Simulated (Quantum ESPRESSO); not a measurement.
# Angle-resolved view of monolayer Al2ZnS4, part 8 of 9

How far below the vacuum do the levels of monolayer Al2ZnS4 lie, and where along the normal do they sit?

Quantum ESPRESSO 7.5; DFT, PBEsol, plane waves, ultrasoft GBRV pseudopotentials, scalar-relativistic.

So far. Step 6 (Projected DOS and spectra): The DOS rests on a finite mesh, so a small value at the Fermi level is uncertain. At the Fermi level the DOS is 0.91 states/eV a cell, and on the broadened curves S 3p holds 40 % of the total there. Step 9 (Constant-energy maps): In the map at -0.30 eV the intensity peaks 1.02 Å⁻¹ from the map's centre (the map runs past the first zone), and 10 % of the points pass 30 % of that peak; the grid step of 0.10 Å⁻¹ is coarse against sharp contours.

## 10. Another try: self-consistent run

In this try the input is made faulty on purpose, to show what that does.

This step: DFT, PBEsol, plane waves, ultrasoft GBRV pseudopotentials, scalar-relativistic; changed: ecutwfc = 12.0 (Quantum ESPRESSO 7.5).

scf.in

```
&control
  calculation = 'scf'
  prefix = 'pes'
  outdir = './tmp'
  pseudo_dir = './pp'
  tprnfor = .true.
  tefield = .true.
  dipfield = .true.
/
&system
  ibrav = 0
  nat = 7
  ntyp = 3
  ecutwfc = 12.0
  ecutrho = 48.0
  occupations = 'smearing'
  nbnd = 34
  smearing = 'fd'
  degauss = 0.00147
  edir = 3
  emaxpos = 0.98
  eopreg = 0.04
  eamp = 0.0
/
&electrons
  conv_thr = 4.2e-08
  mixing_beta = 0.3
  electron_maxstep = 80
  mixing_mode = 'local-TF'
/
ATOMIC_SPECIES
S 32.0600 s_pbesol_v1.4.uspp.F.UPF
Al 26.9815 al_pbesol_v1.uspp.F.UPF
Zn 65.3800 zn_pbesol_v1.uspp.F.UPF
CELL_PARAMETERS angstrom
 3.684873630 0.000000000 0.000000000
 -1.842436820 3.191192690 0.000000000
 0.000000000 0.000000000 23.997146260
ATOMIC_POSITIONS crystal
S 0.000000280 -0.000000250 0.684788400
Al 0.666666960 0.333333090 0.646914420
S 0.666666860 0.333333140 0.555339270
Al 0.333333300 0.666666440 0.496899590
S -0.000000020 -0.000000180 0.451531330
Zn -0.000000390 0.000000580 0.344365590
S 0.666666330 0.333333840 0.318915390
K_POINTS automatic
12 12 1 0 0 0
```

The run is started by

```
$ OMP_NUM_THREADS=1 mpirun -n 4 pw.x -nk 4 -in scf.in > scf.out
```

The log of the run:

```text
[banner, memory and clock lines left out]
Program PWSCF v.7.5 starts

          URL

     Presently no symmetry can be used with electric field

     G-vector sticks info

     bravais-lattice index     =            0
     lattice parameter (alat)  =       6.9634  a.u.
     unit-cell volume          =    1904.2845 (a.u.)^3
     number of atoms/cell      =            7
     number of atomic types    =            3
     number of electrons       =        50.00
     number of Kohn-Sham states=           34
     kinetic-energy cutoff     =      12.0000  Ry
     charge density cutoff     =      48.0000  Ry
     scf convergence threshold =      4.2E-08
     mixing beta               =       0.3000
     number of iterations used =            8  local-TF  mixing
     Exchange-correlation= SLA  PW   PSX  PSC
                           (   1   4  10   8   0   0   0)

     celldm(1)=   6.963402  celldm(2)=   0.000000  celldm(3)=   0.000000
     celldm(4)=   0.000000  celldm(5)=   0.000000  celldm(6)=   0.000000

     crystal axes: (cart. coord. in units of alat)
               a(1) = (   1.000000   0.000000   0.000000 )
               a(2) = (  -0.500000   0.866025   0.000000 )
               a(3) = (   0.000000   0.000000   6.512339 )

     reciprocal axes: (cart. coord. in units 2 pi/alat)
               b(1) = (  1.000000  0.577351 -0.000000 )
               b(2) = (  0.000000  1.154701  0.000000 )
               b(3) = (  0.000000 -0.000000  0.153555 )

     PseudoPot. # 1 for S  read from file:
     ./pp/s_pbesol_v1.4.uspp.F.UPF
     Pseudo is Ultrasoft + core correction, Zval =  6.0
     Generated by new atomic code, or converted to UPF format
     Using radial grid of  907 points,  6 beta functions with:
                l(1) =   0
                l(2) =   0
                l(3) =   1
                l(4) =   1
                l(5) =   2
                l(6) =   2
     Q(r) pseudized with  8 coefficients,  rinner =    1.300   1.300   1.300
                                                       1.300   1.300

     PseudoPot. # 2 for Al read from file:
     ./pp/al_pbesol_v1.uspp.F.UPF
     Pseudo is Ultrasoft + core correction, Zval =  3.0
     Generated by new atomic code, or converted to UPF format
     Using radial grid of  893 points,  3 beta functions with:
                l(1) =   0
                l(2) =   1
                l(3) =   2
     Q(r) pseudized with  8 coefficients,  rinner =    0.900   0.900   0.900
                                                       0.900   0.900

     PseudoPot. # 3 for Zn read from file:
     ./pp/zn_pbesol_v1.uspp.F.UPF
     Pseudo is Ultrasoft, Zval = 20.0
     Generated by new atomic code, or converted to UPF format
     Using radial grid of  943 points,  6 beta functions with:
                l(1) =   0
                l(2) =   0
                l(3) =   1
                l(4) =   1
                l(5) =   2
                l(6) =   2
     Q(r) pseudized with  8 coefficients,  rinner =    1.100   1.100   1.100
                                                       1.100   1.100

     atomic species   valence    mass     pseudopotential
     S                 6.00    32.06000     S ( 1.00)
     Al                3.00    26.98150     Al( 1.00)
     Zn               20.00    65.38000     Zn( 1.00)

     No symmetry found

   Cartesian axes

     site n.     atom                  positions (alat units)
         1        S      tau(   1) = (   0.0000004  -0.0000002   4.4595742  )
         2        Al     tau(   2) = (   0.5000004   0.2886748   4.2129260  )
         3        S      tau(   3) = (   0.5000003   0.2886748   3.6165576  )
         4        Al     tau(   4) = (   0.0000001   0.5773498   3.2359786  )
         5        S      tau(   5) = (   0.0000001  -0.0000002   2.9405251  )
         6        Zn     tau(   6) = (  -0.0000007   0.0000005   2.2426255  )
         7        S      tau(   7) = (   0.4999994   0.2886754   2.0768851  )

     number of k points=    74  Fermi-Dirac smearing, width (Ry)=  0.0015
                       cart. coord. in units 2pi/alat
        k(    1) = (   0.0000000   0.0000000   0.0000000), wk =   0.0138889
        k(    2) = (   0.0000000   0.0962251   0.0000000), wk =   0.0277778
        k(    3) = (   0.0000000   0.1924502   0.0000000), wk =   0.0277778
        k(    4) = (   0.0000000   0.2886753   0.0000000), wk =   0.0277778
        k(    5) = (   0.0000000   0.3849004   0.0000000), wk =   0.0277778
        k(    6) = (   0.0000000   0.4811254   0.0000000), wk =   0.0277778
        k(    7) = (   0.0000000  -0.5773505   0.0000000), wk =   0.0138889
        k(    8) = (   0.0833333   0.0481125   0.0000000), wk =   0.0277778
        k(    9) = (   0.0833333   0.1443376   0.0000000), wk =   0.0277778
        k(   10) = (   0.0833333   0.2405627   0.0000000), wk =   0.0277778
        k(   11) = (   0.0833333   0.3367878   0.0000000), wk =   0.0277778
        k(   12) = (   0.0833333   0.4330129   0.0000000), wk =   0.0277778
        k(   13) = (   0.0833333   0.5292380   0.0000000), wk =   0.0277778
        k(   14) = (   0.0833333  -0.5292380   0.0000000), wk =   0.0277778
        k(   15) = (   0.0833333  -0.4330129   0.0000000), wk =   0.0277778
        k(   16) = (   0.0833333  -0.3367878   0.0000000), wk =   0.0277778
[...]
k(   67) = (   0.4166667   0.1443376   0.0000000), wk =   0.0277778
        k(   68) = (  -0.5000000  -0.2886753   0.0000000), wk =   0.0138889
        k(   69) = (  -0.5000000  -0.1924502   0.0000000), wk =   0.0277778
        k(   70) = (  -0.5000000  -0.0962251   0.0000000), wk =   0.0277778
        k(   71) = (  -0.5000000  -0.0000000   0.0000000), wk =   0.0277778
        k(   72) = (  -0.5000000   0.0962251   0.0000000), wk =   0.0277778
        k(   73) = (  -0.5000000   0.1924502   0.0000000), wk =   0.0277778
        k(   74) = (  -0.5000000  -0.8660258   0.0000000), wk =   0.0138889

     Dense  grid:    10787 G-vectors     FFT dimensions: (  15,  15, 108)

     Check: negative core charge=   -0.000562

     Initial potential from superposition of free atoms

     starting charge      49.9950, renormalised to      50.0000

     negative rho (up, down):  6.929E-01 0.000E+00

     Adding external electric field

     Computed dipole along edir(3) :
        Dipole                0.0244 Ry au,          0.0619 Debye
        Dipole field          0.0002 Ry au,

        Potential amp.       -0.0140 Ry
        Total length         43.5341 bohr

     Starting wfcs are   37 randomized atomic wfcs

[...]
k = 0.0833 0.0481 0.0000 (  1319 PWs)   bands (ev):

  -181.9418-113.9430-113.7850-113.6356 -21.5573 -21.2381 -19.0083 -18.9449
[...]
3.0803   3.8017

          k = 0.0833 0.1443 0.0000 (  1318 PWs)   bands (ev):

  -181.8521-113.9627-113.6378-113.3617 -21.4410 -20.9447 -18.9610 -18.6773
[...]
3.3420   3.7030

          k = 0.0833 0.2406 0.0000 (  1321 PWs)   bands (ev):

  -181.8335-114.1933-113.9146-113.0831 -21.2699 -21.0721 -20.8172 -18.5673
[...]
3.7696   4.2589

          k = 0.0833 0.3368 0.0000 (  1334 PWs)   bands (ev):

  -182.0706-114.7204-114.4655-113.8012 -23.2307 -21.8689 -20.8172 -20.6651
[...]
4.3509   4.4858

          k = 0.0833 0.4330 0.0000 (  1343 PWs)   bands (ev):

  -182.2223-116.1346-114.1855-113.9816 -24.9523 -23.2767 -21.4391 -20.5967
[...]
4.2569   4.7437

          k = 0.0833 0.5292 0.0000 (  1343 PWs)   bands (ev):

  -182.1922-116.6595-113.8320-113.7798 -25.1450 -24.3812 -20.9156 -20.0945
[...]
4.3569   4.6694

          k = 0.0833-0.5292 0.0000 (  1343 PWs)   bands (ev):

  -182.1922-116.6595-113.8320-113.7798 -25.1450 -24.3812 -20.9156 -20.0945
[...]
k = 0.0833-0.4330 0.0000 (  1343 PWs)   bands (ev):

  -182.2223-116.1346-114.1855-113.9816 -24.9523 -23.2767 -21.4392 -20.5967
[...]
k = 0.0833-0.3368 0.0000 (  1334 PWs)   bands (ev):

  -182.0706-114.7204-114.4655-113.8012 -23.2307 -21.8689 -20.8172 -20.6651
[...]
k = 0.0833-0.2406 0.0000 (  1321 PWs)   bands (ev):

[...]
k = 0.0833-0.1443 0.0000 (  1318 PWs)   bands (ev):

[...]
k = 0.0833-0.0481 0.0000 (  1319 PWs)   bands (ev):

[...]
k = 0.1667 0.0962 0.0000 (  1321 PWs)   bands (ev):

[...]
k = 0.1667 0.1925 0.0000 (  1321 PWs)   bands (ev):

[...]
k = 0.1667 0.2887 0.0000 (  1314 PWs)   bands (ev):

[...]
k = 0.1667 0.3849 0.0000 (  1329 PWs)   bands (ev):

[...]
k = 0.1667-0.4811 0.0000 (  1336 PWs)   bands (ev):

[...]
k = 0.1667-0.3849 0.0000 (  1329 PWs)   bands (ev):

[...]
k = 0.1667-0.2887 0.0000 (  1314 PWs)   bands (ev):

[...]
k = 0.1667-0.1925 0.0000 (  1321 PWs)   bands (ev):

[...]
k = 0.1667-0.0962 0.0000 (  1321 PWs)   bands (ev):

[...]
k = 0.2500-0.4330 0.0000 (  1352 PWs)   bands (ev):

[...]
k = 0.2500-0.3368 0.0000 (  1329 PWs)   bands (ev):

[...]
k = 0.2500-0.2406 0.0000 (  1334 PWs)   bands (ev):

[...]
k = 0.2500-0.1443 0.0000 (  1341 PWs)   bands (ev):

[...]
k = 0.2500-0.0481 0.0000 (  1321 PWs)   bands (ev):

[...]
k = 0.3333-0.3849 0.0000 (  1336 PWs)   bands (ev):

[...]
k = 0.3333-0.2887 0.0000 (  1343 PWs)   bands (ev):

[...]
k = 0.3333-0.1925 0.0000 (  1332 PWs)   bands (ev):

[...]
k = 0.3333-0.0962 0.0000 (  1334 PWs)   bands (ev):

[...]
k = 0.4167 0.2406 0.0000 (  1338 PWs)   bands (ev):

[...]
k = 0.4167 0.3368 0.0000 (  1343 PWs)   bands (ev):

[...]
k = 0.4167 0.4330 0.0000 (  1346 PWs)   bands (ev):

[...]
k = 0.4167 0.5292 0.0000 (  1354 PWs)   bands (ev):

[...]
k = 0.4167 0.6255 0.0000 (  1354 PWs)   bands (ev):

[...]
k = 0.4167 0.7217 0.0000 (  1346 PWs)   bands (ev):

[...]
k = 0.4167-0.3368 0.0000 (  1343 PWs)   bands (ev):

[...]
k = 0.4167-0.2406 0.0000 (  1338 PWs)   bands (ev):

[...]
k = 0.4167-0.1443 0.0000 (  1343 PWs)   bands (ev):

[...]
k = 0.4167-0.0481 0.0000 (  1329 PWs)   bands (ev):

[...]
k = 0.4167 0.0481 0.0000 (  1329 PWs)   bands (ev):

[...]
k = 0.4167 0.1443 0.0000 (  1343 PWs)   bands (ev):

  -182.2223-116.1345-114.1855-113.9816 -24.9523 -23.2767 -21.4392 -20.5967
[...]
4.2569   4.7437

          k =-0.5000-0.2887 0.0000 (  1358 PWs)   bands (ev):

  -182.5606-117.3095-114.8679-114.3717 -27.3808 -25.5199 -21.9805 -20.2775
[...]
4.3066   4.6820

          k =-0.5000-0.1925 0.0000 (  1343 PWs)   bands (ev):

  -182.1922-116.6594-113.8320-113.7799 -25.1450 -24.3812 -20.9156 -20.0945
[...]
4.3569   4.6694

          k =-0.5000-0.0962 0.0000 (  1336 PWs)   bands (ev):

  -182.0161-116.0559-113.8104-113.3248 -24.7623 -23.1961 -20.7551 -19.8280
[...]
4.5947   4.9826

          k =-0.5000-0.0000 0.0000 (  1352 PWs)   bands (ev):

  -182.4160-115.9284-115.2583-114.4357 -25.8131 -21.8851 -21.7557 -21.0390
[...]
4.4442   5.0368

          k =-0.5000 0.0962 0.0000 (  1336 PWs)   bands (ev):

  -182.0161-116.0559-113.8104-113.3248 -24.7623 -23.1960 -20.7551 -19.8280
[...]
-6.5444  -6.3473  -5.5914  -4.9244  -4.2996  -3.5983  -3.2880  -2.9956
    -1.2356   0.7793   1.6247   1.9910   2.9026   3.1683   3.7358   4.3000
     4.5947   4.9826

          k =-0.5000 0.1925 0.0000 (  1343 PWs)   bands (ev):

  -182.1922-116.6594-113.8320-113.7799 -25.1450 -24.3812 -20.9156 -20.0945
   -17.3033 -15.1859 -14.2332 -13.1486 -11.9452  -8.9695  -7.7029  -7.3204
    -6.3293  -6.0924  -5.4924  -4.6912  -4.3465  -3.3814  -2.9882  -2.8079
    -1.3037   0.1312   0.9181   1.5580   2.4116   3.3046   3.6772   3.9701
     4.3569   4.6694

          k =-0.5000-0.8660 0.0000 (  1358 PWs)   bands (ev):

  -182.5606-117.3095-114.8679-114.3717 -27.3808 -25.5199 -21.9805 -20.2775
   -17.9127 -15.1845 -14.2305 -13.1629 -11.9599  -9.0612  -7.7751  -7.4217
    -6.3678  -5.8505  -5.4511  -4.5041  -4.3927  -3.3686  -2.9040  -2.5576
    -1.3601  -0.2131   0.6389   1.3685   2.0458   3.3806   3.6155   3.9365
     4.3066   4.6820

     the Fermi energy is    -0.6569 ev

!    total energy              =    -534.15938704 Ry
     estimated scf accuracy    <       0.00000003 Ry
     smearing contrib. (-TS)   =      -0.00000000 Ry
     internal energy E=F+TS    =    -534.15938704 Ry

     The total energy is F=E-TS. E is the sum of the following terms:
     one-electron contribution =   -2223.35766739 Ry
     hartree contribution      =    1093.52252348 Ry
     xc contribution           =     -76.48255413 Ry
     ewald contribution        =     672.15493493 Ry
     electric field correction =       0.00337606 Ry

     convergence has been achieved in  31 iterations

     negative rho (up, down):  2.966E-01 0.000E+00

     Forces acting on atoms (cartesian axes, Ry/au):

     atom    1 type  1   force =    -0.00000305    0.00000101    0.05355054
     atom    2 type  2   force =    -0.00000038    0.00000036   -0.00201945
     atom    3 type  1   force =    -0.00000192    0.00000194    0.01369429
     atom    4 type  2   force =    -0.00000095    0.00000048   -0.02116262
     atom    5 type  1   force =    -0.00000049   -0.00000092   -0.14456051
     atom    6 type  3   force =     0.00000786   -0.00000398    0.07392753
     atom    7 type  1   force =    -0.00000108    0.00000112    0.02657023

     Total force =     0.174860     Total SCF correction =     0.000222

     XML data file, charge density, pseudopotentials, collected wavefunctions

                                        0.00s GPU  (    2731 calls)
[key lines of the parts left out:]
Dipole field          0.0047 Ry au,
```

Wall time 31 s (4 MPI ranks of Intel Xeon Platinum 8488C (Sapphire Rapids), shared host).

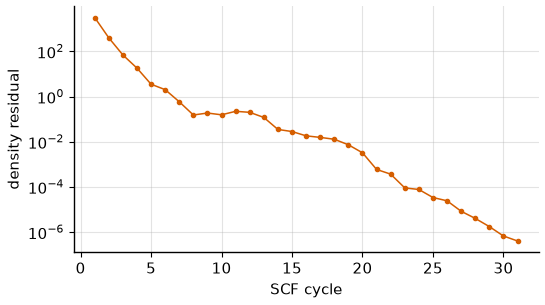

Residual by cycle in this run.

The cycle converged. A setting was moved off its sound value on purpose, so this run is a test.

The fault put into the input: a cutoff far too low (ecutwfc = 12.0).

## 11. Another try: planar potential

pp.x writes the bare plus Hartree potential and average.x takes its planar mean, whose flat part in the vacuum is the vacuum level.

pp.in

```
&inputpp
  prefix = 'pes'
  outdir = './tmp'
  filplot = 'v.dat'
  plot_num = 11
/
```

average.in

```
1
v.dat
1.0
400
3
3.779
```

The run is started by

```
$ OMP_NUM_THREADS=1 pp.x -in pp.in > pp.out
$ OMP_NUM_THREADS=1 average.x < average.in > average.out
```

The log of the run:

```text
[banner, memory and clock lines left out]
Program POST-PROC v.7.5 starts

          URL

     ./tmp/pes.save/

     IMPORTANT: XC functional enforced from input :
     Exchange-correlation= PBESOL
                           (   1   4  10   8   0   0   0)
     Any further DFT definition will be discarded
     Please, verify this is what you really want

     G-vector sticks info

     Check: negative core charge=   -0.000562

     negative rho (up, down):  2.966E-01 0.000E+00

     Adding external electric field

     Computed dipole along edir(3) :
        Dipole                0.7153 Ry au,          1.8180 Debye
        Dipole field          0.0047 Ry au,

        Potential amp.       -0.4110 Ry
        Total length         43.5341 bohr

     Calling punch_plot, plot_num =  11

     Adding external electric field

     Computed dipole along edir(3) :
        Dipole                0.7153 Ry au,          1.8180 Debye
        Dipole field          0.0047 Ry au,

        Potential amp.       -0.4110 Ry
        Total length         43.5341 bohr

     Writing data to file  v.dat
     Message from routine chdens:
     namelist plot not found or invalid, exiting
```

The job ended after 2.3 s (1 MPI rank).

The run finished. A setting was moved off its sound value on purpose, so it serves as a test and not as the result.

The fault put into the input: a cutoff far too low (ecutwfc = 12.0).

(Part 8 of 9 ends here.)

[Logs are printed without paths, hosts, clocks, repeated set-up lines and the standing remarks that a program may print on its own settings, such as how far it seeks lower states.]

[Hosts, paths, dates, database ids (printed as entryN), source tags and the programs' standing remarks are cut or masked in the printed files.]

[Maps of the electrostatic potential energy from the unnamed code leave out the sawtooth potential of an applied field or a dipole correction, so their vacuum need not be flat; work functions include it.]
